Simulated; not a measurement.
# Screening in InAgTe2 (I-42d)

How strongly does InAgTe2 (I-42d) screen? Routes: perturbation theory, a sum over states and the RPA step of G0W0.

Method: linear response on PBE, plane waves, PAW.

In doubt: the program warns that the response may not be converged on this k-mesh (step 2), which bears on dielectric and field responses; one-shot GW on d or f shells is unsure (step 4), so the values of those runs are not to be relied on.

### 1. Starting point

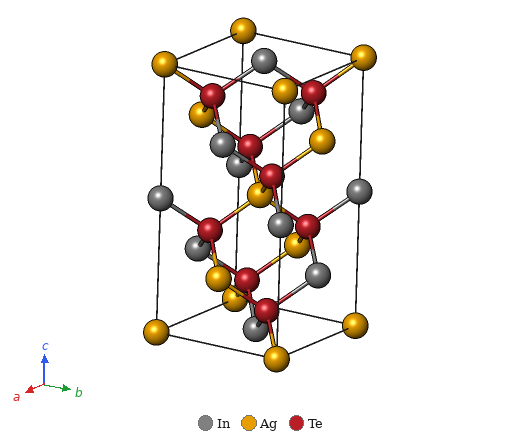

The cell as given, from a free direction (indium grey, silver orange, tellurium red). This picture shows the conventional cell, with its axes. Bonds to atoms that aren't drawn are left out. Some periodic images of atoms are drawn too.

Geometry: measured cell, ions relaxed with PBE. The runs that relaxed it are not among those shown. Spin-orbit coupling is left out unless a step names it. The default PAW set here is soft_2. Its files were made with PBE.

### 2. Response to a homogeneous field

ε∞ sets how strongly the crystal screens. Perturbation theory gives it with local fields and without a sum over empty bands.

This step: dielectric response by perturbation theory, PBE, plane waves, PAW.

input.yaml

```yaml
crystal:
  lattice:
    - [-3.2336, 3.2336, 6.31655]
    - [3.2336, -3.2336, 6.31655]
    - [3.2336, 3.2336, -6.31655]
  atoms:
    - { symbol: In, position: [0.5, 0.5, 0.0] }
    - { symbol: In, position: [0.25, 0.75, 0.5] }
    - { symbol: Ag, position: [0.0, 0.0, 0.0] }
    - { symbol: Ag, position: [0.75, 0.25, 0.5] }
    - { symbol: Te, position: [0.375, 0.3681084196, 0.4931084196] }
    - { symbol: Te, position: [0.6318915804, 0.125, 1.0068915804] }
    - { symbol: Te, position: [0.875, 0.8818915804, 0.5068915804] }
    - { symbol: Te, position: [0.1181084196, 0.625, -0.0068915804] }
kpoints:
  mp_grid: { grid: [6, 6, 6] }
hamiltonian:
  xc: pbe
scf:
  occupations: { method: fixed }
dielectric: {}
```

Run with:

```bash
dft run input.yaml --threads 24 --pin off --max-ram 82944MiB --backend cuda --events-out ev --progress --plain --runs-dir out --devices 1 --max-vram 78GiB
```

Numbers of over 12 decimals in the logs are rounded to 6 here.

Output:

```text
GPUs: using 1 of 1 available (devices: 1).
Engine: dft, aarch64-unknown-linux-gnu
Pseudopotentials: kind: paw
Pseudopotential: In, paw, valence charge 13, recommended cutoff 420 eV (normal), In.paw
Pseudopotential: Ag, paw, valence charge 19, recommended cutoff 420 eV (normal), Ag.paw
Pseudopotential: Te, paw, valence charge 16, recommended cutoff 420 eV (normal), Te.paw
Functional definition: PBE
  parameter kappa = 0.804
  parameter beta = 0.066725
  exchange = pbe_x(kappa = kappa, mu = beta*pi^2/3)
  correlation = pbe_c(beta = beta)
[...]
Crystal: 8 atoms, lattice volume = 264.188 Å³
Basis set: ecut = 420 eV, 5149 PW (Γ), exchange–correlation on 120×120×120 points (8 copies of the dense FFT grid, shifted against one another)
Bands: 77, of which v1, the nominal top of the filled ones, is band 64 counted from 1 (63 counted from 0)
Symmetry: 8 space group operations
k-points: 112 of 216 (irreducible under 1 space group operation, time reversal used)
Non-local potential: In, projectors of the file, l = 0: 2, l = 1: 2, l = 2: 2, l = 3: 2
Non-local potential: Ag, projectors of the file, l = 0: 3, l = 1: 2, l = 2: 2, l = 3: 1
Non-local potential: Te, projectors of the file, l = 0: 2, l = 1: 2, l = 2: 2, l = 3: 2
PAW form: soft (Blöchl's): semilocal exchange-correlation on the pseudo side does not see the compensation charge
PAW one-centre angular grid: In, 590 points (default); XC on 64 Gauss nodes
PAW one-centre angular grid: Ag, 590 points (default); XC on 64 Gauss nodes
PAW one-centre angular grid: Te, 590 points (default); XC on 64 Gauss nodes
Initial density: superposition of atomic densities (neutral atoms: chi_scale 0, normalization atom), corrected by the library's trained network
Initial wavefunctions: pseudopotential atomic-orbital guess
[...]
Functional: x = pbe(κ = 0.804, μ = 0.219515), c = pbe(β = 0.066725)
SCF iter   1: F=—  HF=-54298.820761 eV  |F-HF|=—  |Δ(HF+E_count)|=         —  Δρ=8.55e-4  dr2=3.21e-3  ethr=1.77e-3  ⟨swp⟩=5.0  Hψ=27356  notcnv=0  defer=1232
preconditioner: auto → Resta (q_TF=auto, 2.418 Å⁻¹)  ε∞=3.9  [insulator: Δε(μ)=0.164 eV  Ē_g=11.355 eV  n_scr=68 (ndim 8)  ℏωp=19.4 eV  f_vac=0.146  ε∞_Penn≈3.9]
SCF iter   2: F=—  HF=-54298.821023 eV  |F-HF|=—  |Δ(HF+E_count)|=   2.62e-4  Δρ=4.86e-4  dr2=8.21e-4  ethr=2.51e-6  ⟨swp⟩=3.5  Hψ=21239  notcnv=0  defer=1232
[...]
SCF iter   9: F=-54298.822680 eV  HF=-54298.822680 eV  |F-HF|=4.37e-11  |Δ(HF+E_count)|=   1.50e-9  Δρ=1.52e-7  dr2=5.95e-11  ethr=1.00e-12  ⟨swp⟩=13.0  Hψ=38761  notcnv=0
SCF 1 converged in 9 iterations: F = -54298.822680 eV  dr2 = 5.95e-11
  greatest PAW one-centre occupation: 1.000 electrons in one spin orbital (limit 2), on the Ag atom at site 3 (counted from 0), in its partial waves of l = 0
the response reads at least the filled bands of the reference SCF and the lowest empty band at each k-point, and that SCF's band table does not vouch for those bands. The notice of the band table in this run's record says why
[...]
NSCF: frozen V_eff on 1 k-points
[...]
NSCF: frozen V_eff on 1 k-points
[...]
NSCF: frozen V_eff on 1 k-points
[...]
NSCF: frozen V_eff on 1 k-points
[...]
DFPT response loops at Γ: preconditioner auto → Resta (q_TF=auto, 2.418 Å⁻¹)  ε∞=18.9 (no band partly filled); β = 1.00, the filter's whole step (`scf.mixing.beta` (0.50) is not read by the response loops at its default; to damp them type it under 1.00, their step now; it binds the ground state too); Broyden in place of MSR1
── the response to a field inside a basis, on 10×10×12 k-points: an SCF that follows is theirs, and a resumed run solves both again ──
[...]
Bands: 65, of which v1, the nominal top of the filled ones, is band 64 counted from 1 (63 counted from 0)
k-points: 330 of 1200 (irreducible under 2 space group operations, time reversal used)
[...]
Eigensolver: Dense (330 Hₖ)
SCF iter   1: F=—  HF=-54298.606176 eV  |F-HF|=—  |Δ(HF+E_count)|=         —  Δρ=3.01e-4  dr2=1.01e-4  ethr=1.00e-1
preconditioner: auto → Resta (q_TF=auto, 2.418 Å⁻¹)  ε∞=5.9  [insulator: Δε(μ)=0.447 eV  Ē_g=8.759 eV  n_scr=68 (ndim 8)  ℏωp=19.4 eV  f_vac=0.144  ε∞_Penn≈5.9]
SCF iter   2: F=—  HF=-54298.606136 eV  |F-HF|=—  |Δ(HF+E_count)|=   3.98e-5  Δρ=1.46e-4  dr2=3.84e-5  ethr=7.90e-8
SCF iter   3: F=—  HF=-54298.606139 eV  |F-HF|=—  |Δ(HF+E_count)|=   2.42e-6  Δρ=4.80e-5  dr2=6.87e-6  ethr=3.00e-8
SCF iter   4: F=—  HF=-54298.606139 eV  |F-HF|=—  |Δ(HF+E_count)|=   4.96e-7  Δρ=1.85e-5  dr2=1.55e-6  ethr=5.37e-9
SCF iter   5: F=—  HF=-54298.606139 eV  |F-HF|=—  |Δ(HF+E_count)|=   1.93e-7  Δρ=6.43e-6  dr2=1.56e-7  ethr=1.21e-9
SCF iter   6: F=-54298.606140 eV  HF=-54298.606140 eV  |F-HF|=1.17e-8  |Δ(HF+E_count)|=   2.04e-7  Δρ=1.66e-6  dr2=1.08e-8  ethr=1.22e-10
SCF 1 converged in 6 iterations: F = -54298.606140 eV  dr2 = 1.08e-8
[...]
DFPT response loops at Γ: preconditioner auto → Resta (q_TF=auto, 2.418 Å⁻¹)  ε∞=11.6 (no band partly filled); β = 1.00, the filter's whole step (`scf.mixing.beta` (0.50) is not read by the response loops at its default; to damp them type it under 1.00, their step now; it binds the ground state too); Broyden in place of MSR1
WARN: field response: inside a basis, on 10×10×12 points, no mesh in reach settles it: take ε∞, Z* and everything formed from them with what they may err, as stated (eps_inf_uncertainty, zstar_uncertainty_e), and compare with field_mesh: kpoints on a denser kpoints.mp_grid
SCF converged after 9 iterations
Free energy (F): -54298.822680 eV
Harris-Foulkes:  -54298.822680 eV  (|F-HF|=4.37e-11)
Internal energy: -54298.822680 eV  (E = F + TS)
E sigma→0 (E₀):  -54298.822680 eV
Fermi energy:    7.810049 eV
--- Per-component energies (eV) ---
  E_band       = -2018.570752
  E_kinetic    = 2264.508238
  E_local      = -15521.875919  (includes V_loc(G=0)·N_el)
  E_nonlocal   = -343.392689
  E_hartree    = 7810.994819
  E_xc         = -1296.162049
  E_vxc        = -1083.172304  (∫ρ·V_xc dr)
  E_paw        = -34767.789713  (= ΣΔE_a)
  E_vpaw       = -2956.627582  (= ΣTr[D̂ρ^β])
  E_aug_tail   = -0.000116  (compensation charges beyond the density's cutoff)
  E_ewald      = -12445.105251
  E_smearing   = -0.000000  (= −TS)
  E_closure    = 0.000000  (closes the sum)
  Σ components = -54298.822680   (vs F -54298.822680, Δ=0.00e0)
--- Band table (eV; the first three rows and the last of 112) ---
  k-point 0: bands = [... 60 lower, 5.7501]
  k-point 1: bands = [... 60 lower, 6.0779]
  k-point 2: bands = [... 60 lower, 6.3466]
  k-point 111: bands = ["-83.5283", "-83.5283", "-47.0364", "-47.0364", "-47.0212", "-47.0212", "-47.0211", "-47.0211", "-28.8661", "-28.8661", "-28.8655", "-28.8655", "-28.8654", "-28.8654", "-28.8653", "-28.8653", "-28.7982", "-28.7982", "-28.7979", "-28.7979", "-28.7721", "-28.7721", "-28.7714", "-28.7714", "-28.7564", "-28.7564", "-28.7562", "-28.7562", "-7.0580", "-7.0580", "-7.0239", "-7.0239", "-6.9635", "-6.9 [...]
--- Dielectric response (ions clamped): 3 representative field directions + reference, inside a basis on a mesh of 1200 k-points (Σ response iterations 18) ---
  ε∞ (high-frequency dielectric tensor):
       12.212933     0.000000     0.000000
        0.000000    12.212933     0.000000
        0.000000     0.000000    11.915104
  Born effective charges Z* (e; rows j = field, columns β = displacement):
    site 0:
         2.69162   -0.35464    0.00000
         0.35464    2.69162    0.00000
        -0.00000   -0.00000    2.88083
    site 1:
         2.69162    0.35464    0.00000
        -0.35464    2.69162   -0.00000
        -0.00000   -0.00000    2.88083
    site 2:
         1.17860   -0.13169    0.00000
         0.13169    1.17860    0.00000
        -0.00000    0.00000    1.14560
    site 3:
         1.17860    0.13169   -0.00000
        -0.13169    1.17860    0.00000
        -0.00000    0.00000    1.14560
    site 4:
        -1.70925   -0.00000    0.00000
        -0.00000   -2.16097    0.67495
        -0.00000    0.58763   -2.01321
    site 5:
        -2.16097   -0.00000   -0.67495
         0.00000   -1.70925   -0.00000
        -0.58763    0.00000   -2.01321
    site 6:
        -1.70925   -0.00000   -0.00000
         0.00000   -2.16097   -0.67495
        -0.00000   -0.58763   -2.01321
    site 7:
        -2.16097   -0.00000    0.67495
        -0.00000   -1.70925    0.00000
         0.58763   -0.00000   -2.01321
  Z* charge neutrality: 5.480e-2 e pre-enforcement
  solved inside a basis spanned on kpoints, on 10×10×12 k-points, which do not settle them: ε∞ is read to err by 1.2e1, Z* by 3.1e0 e (field_mesh: kpoints solves on kpoints); Z* is corrected for what the basis lacks
```

It took 40 s on 1 × NVIDIA GB200 (shared by 2 runs) with 24 threads of Arm Neoverse V2, shared host; peak memory 20 GiB; 10 min of CPU time.

In the SCF lines HF is the Harris–Foulkes energy and dr2 the Hartree energy of the density residual, in eV; the loop may stop once dr2 is under the threshold and the program's other checks hold. Hψ counts applications of the Hamiltonian.

This step gave:

```yaml
stated_error_of_eps_infinity: 12
```

One over ε∞ averages 0.08, well under the quarter of exact exchange in PBE0, which by this rule of thumb may open the gap too far.

High-frequency dielectric tensor:

```
12.21  0.00  0.00
 0.00 12.21  0.00
 0.00  0.00 11.92
```

Born effective charge (e), principal values of the symmetric part by kind of site:

| atom | atoms with these values | low | middle | high | mean |
| --- | --- | --- | --- | --- | --- |
| In1 | 2 | 2.69 | 2.69 | 2.88 | 2.75 |
| Ag3 | 2 | 1.15 | 1.18 | 1.18 | 1.17 |
| Te5 | 4 | -2.72 | -1.71 | -1.45 | -1.96 |

In full for Ag3:

```
 1.18 -0.13  0.00
 0.13  1.18  0.00
 0.00  0.00  1.15
```

### 3. Independent-particle spectrum

The independent-particle spectrum shows where the oscillator strength lies, before excitons and local fields.

This step: independent-particle optics on PBE, plane waves, PAW.

Changes to input.yaml since step 2:

```diff
@@ -20,2 +20,4 @@
   occupations: { method: fixed }
-dielectric: {}
+  n_extra_bands: 181
+output:
+  optics: { e_range: [0, 25], de: 0.1, sigma: 0.2 }
```

Output:

```text
[...]
GPUs: using 1 of 1 available (devices: 1).
[...]
concurrent solve slots: 15 of 24 are kept, ahead of what memory takes: no pass of the eigensolver takes more rounds on 15
[...]
Crystal: 8 atoms, lattice volume = 264.188 Å³
Basis set: ecut = 420 eV, 5149 PW (Γ)
Bands: 245, of which v1, the nominal top of the filled ones, is band 64 counted from 1 (63 counted from 0)
[... 1 set-up line as in the run before ...]
[...]
k-points: 30 of 216 (time reversal used)
[...]
SCF iter   1: F=—  HF=-54298.822370 eV  |F-HF|=—  |Δ(HF+E_count)|=         —  Δρ=8.59e-4  dr2=3.25e-3  ethr=1.77e-3  ⟨swp⟩=4.0  Hψ=24190  notcnv=0  defer=5286
[...]
SCF iter   6: F=—  HF=-54298.822751 eV  |F-HF|=—  |Δ(HF+E_count)|=   4.88e-6  Δρ=6.74e-6  dr2=1.49e-7  ethr=1.23e-9  ⟨swp⟩=2.0  Hψ=2867  notcnv=0  defer=5270
[...]
SCF iter   8: F=—  HF=-54298.822751 eV  |F-HF|=—  |Δ(HF+E_count)|=   2.32e-8  Δρ=4.89e-7  dr2=6.00e-10  ethr=5.67e-12  ⟨swp⟩=2.0  Hψ=3167  notcnv=0  defer=5282
[...]
SCF iter  10: F=-54298.822751 eV  HF=-54298.822751 eV  |F-HF|=7.28e-12  |Δ(HF+E_count)|=  7.28e-12  Δρ=2.51e-8  dr2=1.55e-12  ethr=1.00e-12  ⟨swp⟩=17.1  Hψ=69527  notcnv=0
SCF 1 converged in 10 iterations: F = -54298.822751 eV  dr2 = 1.55e-12
[...]
Optics k sum: 0 of 30 k-points
Optics k sum: 2 of 30 k-points
[...]
Optics k sum: 14 of 30 k-points
[...]
SCF converged after 10 iterations
[...]
```

Run time: 42 s. Hardware: 1 × NVIDIA GB200 (shared by 2 runs) with 24 threads; peak memory 6.2 GiB; 8.7 min of CPU time.

This step gave:

| Property | Result |
| --- | --- |
| ε∞ without local fields (xx, yy, zz) | 13.36, 13.36, 14.10 |
| electrons in the f-sum (xx, yy, zz) | 103.4, 103.4, 103.5 |
| bands in the explicit sum (the static value is completed to all bands) | 245 |

The sum gives ε∞ = 13.36 and 14.10 without local fields.

The ε₂ has structure finer than the step of the table below, so its rows give means over 2 eV, whole bins alone (the curve runs from 0 to 25 eV). Peaks (eV: height): xx=yy 1.9: 10.8, 4.3: 15.1; zz 1.8: 10.8, 3.4: 11.9, 5.2: 11.5.

Independent particles, no local fields, Gaussian width 0.2 eV. ε₂ against photon energy; means over each step:

| photon energy (eV) | xx=yy | zz |
| --- | --- | --- |
| 2 | 7.29 | 6.66 |
| 4 | 10.4 | 9.25 |
| 6 | 6.33 | 7.17 |
| 8 | 2.73 | 3.00 |
| 10 | 1.21 | 1.22 |
| 12 | 0.733 | 0.762 |
| 14 | 0.577 | 0.574 |
| 16 | 0.449 | 0.450 |
| 18 | 0.426 | 0.447 |
| 20 | 0.371 | 0.361 |
| 22 | 0.263 | 0.264 |
| 24 | 0.250 | 0.246 |

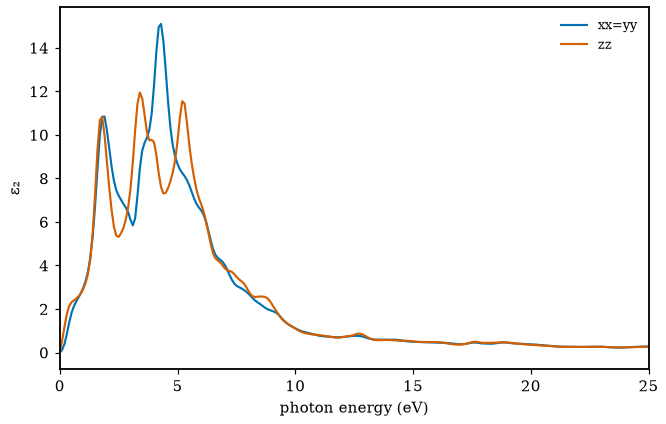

ε₂ against photon energy.

The loss function has structure finer than the step of the table below, so its rows give means over 1 eV, whole bins alone (the curve runs from 0 to 25 eV). Peaks (eV: height): xx=yy 13.4: 1.65; zz 11.9: 1.43, 13.4: 1.73.

Independent particles, no local fields, Gaussian width 0.2 eV. Loss function against photon energy; means over each step:

| photon energy (eV) | xx=yy | zz |
| --- | --- | --- |
| 1 | 0.0160 | 0.0174 |
| 2 | 0.0551 | 0.0606 |
| 3 | 0.0643 | 0.0540 |
| 4 | 0.0619 | 0.0998 |
| 5 | 0.109 | 0.0959 |
| 6 | 0.139 | 0.129 |
| 7 | 0.193 | 0.207 |
| 8 | 0.265 | 0.265 |
| 9 | 0.341 | 0.301 |
| 10 | 0.504 | 0.475 |
| 11 | 0.954 | 0.942 |
| 12 | 1.35 | 1.34 |
| 13 | 1.47 | 1.40 |
| 14 | 1.55 | 1.60 |
| 15 | 1.50 | 1.47 |
| 16 | 1.25 | 1.29 |
| 17 | 0.983 | 0.938 |
| 18 | 0.866 | 0.877 |
| 19 | 0.842 | 0.896 |
| 20 | 0.817 | 0.824 |
| 21 | 0.651 | 0.633 |
| 22 | 0.489 | 0.483 |
| 23 | 0.433 | 0.440 |
| 24 | 0.361 | 0.357 |

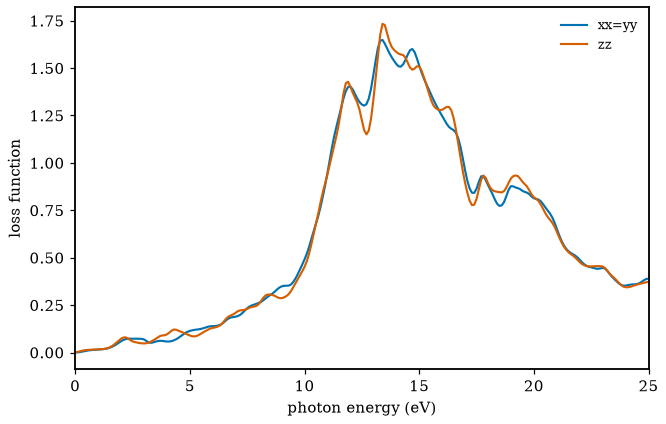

Loss function, plotted against photon energy.

### 4. RPA screening from the G0W0 run

G0W0 replaces the xc potential by the self-energy, built once from these orbitals. Only a window of levels is corrected, while the sums run over the empty bands that the input names.

This step: G0W0 on PBE, plane waves, PAW.

Changes to input.yaml since step 3:

```diff
@@ -15,3 +15,3 @@
 kpoints:
-  mp_grid: { grid: [6, 6, 6] }
+  mp_grid: { grid: [4, 4, 4] }
 hamiltonian:
@@ -20,4 +20,7 @@
   occupations: { method: fixed }
-  n_extra_bands: 181
-output:
-  optics: { e_range: [0, 25], de: 0.1, sigma: 0.2 }
+gw:
+  n_empty_bands: 993
+  ecut_chi: 140.0
+  qp_bands: [v2, c2]
+  qp_kpoints: band_edges
+  screening: { model: contour_deformation }
```

Output:

```text
GPUs: using 1 of 1 available (devices: 1).
[...]
Crystal: 8 atoms, lattice volume = 264.188 Å³
Basis set: ecut = 420 eV, 5149 PW (Γ)
Bands: 77, of which v1, the nominal top of the filled ones, is band 64 counted from 1 (63 counted from 0)
[... 1 set-up line as in the run before ...]
[...]
k-points: 13 of 64 (time reversal used)
[...]
1    66      9.6632    -9.9722    -3.7115   -13.6782  0.7169     9.6578     9.6578  root
[...]
12    63      6.7502   -19.0658     2.2283   -16.3389  0.6940     6.2007     6.2516  root
    12    64      6.7502   -19.0658     2.2283   -16.3389  0.6940     6.2007     6.2516  root
    12    65      9.3339   -10.7957    -3.4444   -14.2169  0.7183     9.3108     9.3107  root
    12    66      9.3339   -10.7957    -3.4444   -14.2169  0.7183     9.3108     9.3107  root
[key lines of the parts left out:]
SCF converged after 7 iterations
Free energy (F): -54298.813617 eV
Fermi energy:    7.811645 eV
```

The job ended after 86 s (1 × NVIDIA GB200 (shared by 2 runs) with 24 threads; peak memory 5.2 GiB; 3.4 min of CPU time).

This step gave:

- bands summed: 1057
- RPA ε∞ on this mesh (eigenvalues): 75.60, 75.60, 297.8
- plane waves in the screening matrix: 1009
- G0W0 gap on the mesh: 0.5630 eV
- k of the valence top: 0, 0, 0
- k of the conduction bottom: 0, 0, 0
- starting gap on the mesh: 0.1673 eV
- least direct G0W0 gap on the computed points: 0.5630 eV

The gap on the mesh goes from 0.17 eV to 0.56 eV, a correction of +0.40 eV. Between the two edge states, bare exchange in place of the xc potential would open the gap by 5.37 eV, and correlation takes back 4.98 eV.

Mean over the mesh in bins of 0.25 1/Å. The static inverse dielectric function, diagonal by length of q+G:

| length of q+G (Å⁻¹) | static inverse dielectric function, diagonal |
| --- | --- |
| 0.29 | 0.135 |
| 0.52 | 0.201 |
| 0.76 | 0.281 |
| 1.01 | 0.365 |
| 1.27 | 0.451 |
| 1.51 | 0.528 |
| 1.76 | 0.600 |
| 2.01 | 0.662 |
| 2.25 | 0.713 |
| 2.50 | 0.756 |
| 2.75 | 0.794 |
| 3.00 | 0.827 |
| 3.25 | 0.857 |
| 3.50 | 0.882 |
| 3.75 | 0.903 |
| 4.00 | 0.920 |
| 4.25 | 0.934 |
| 4.50 | 0.945 |
| 4.75 | 0.954 |
| 5.00 | 0.962 |
| 5.25 | 0.969 |
| 5.50 | 0.974 |
| 5.75 | 0.979 |
| 5.97 | 0.982 |

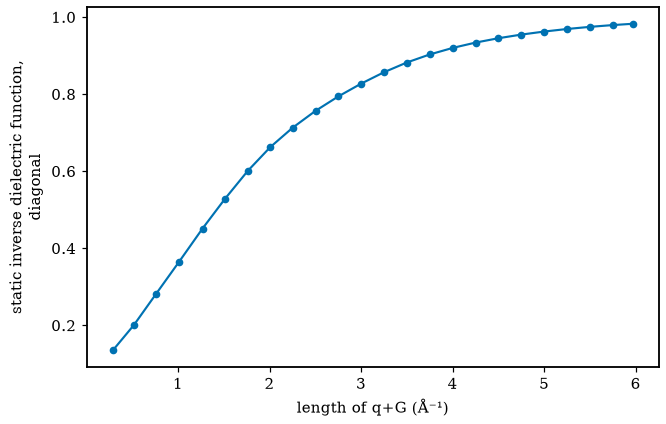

Static inverse dielectric function, diagonal against length of q+G.

### 5. The values together

Times are wall times on 1 × NVIDIA GB200 (shared by 2 runs) with 24 threads of Arm Neoverse V2, shared host, good to a factor of about two.

| method | mesh | ε∞, low | middle | high | mean | time |
| --- | --- | --- | --- | --- | --- | --- |
| perturbation theory (local fields and xc kernel) | 6×6×6 (response on 1200 points) | 11.92 | 12.21 | 12.21 | 12.11 | 40 s |
| sum over states (no local fields) | 6×6×6 | 13.36 | 13.36 | 14.10 | 13.61 | 42 s |
| RPA with local fields, on the GW mesh | 4×4×4 | 75.60 | 75.60 | 297.83 | 149.68 | 86 s |

### 6. Summary of results

```yaml
perturbation_theory_local_fields_and_xc_kernel: 11.92, 12.21, 12.21
sum_over_states_no_local_fields: 13.36, 13.36, 14.10
rpa_with_local_fields_on_the_gw_mesh: 75.60, 75.60, 297.83
```

**Reading.** Mean Born effective charge: In1 2.75, Ag3 1.17, Te5 -1.96 e. The most distinct maxima of the ε₂ (xx=yy) lie at 1.9 and 4.3 eV, the highest at 4.3 eV. The loss function (xx=yy) has its highest peak at 13.4 eV. The sum without local fields gives 13.61 in the mean against 12.11 by perturbation theory; local fields lower ε∞ and the xc kernel gives part of it back, though the sum also carries the error of its own mesh. The RPA values on the 4×4×4 mesh average 12.36 times those of perturbation theory (means 149.68 and 12.11, which can hide unlike anisotropies). Without the xc kernel RPA should lie a little lower; it lies higher here. Perturbation theory sums its response on a denser mesh of its own, so the coarser sum of the GW run is the likely cause. Ions are clamped, so the lattice part of the static constant is not in these numbers.

[Paths, hosts, dates, memory and timing lines, banners, echoed tables and standing remarks are left out of the program output.]

[Logs are printed without paths, hosts, clocks, repeated set-up lines and the standing remarks that a program may print on its own settings, such as how far it seeks lower states.]

[Runs of the session that timed out or met a known fault of the program may be left out.]

[Cells called generated may have been cut or substituted from an entry of the Crystallography Open Database or the Materials Project.]

[Hosts, paths, dates, database ids (printed as entryN), source tags and the programs' standing remarks are cut or masked in the printed files.]
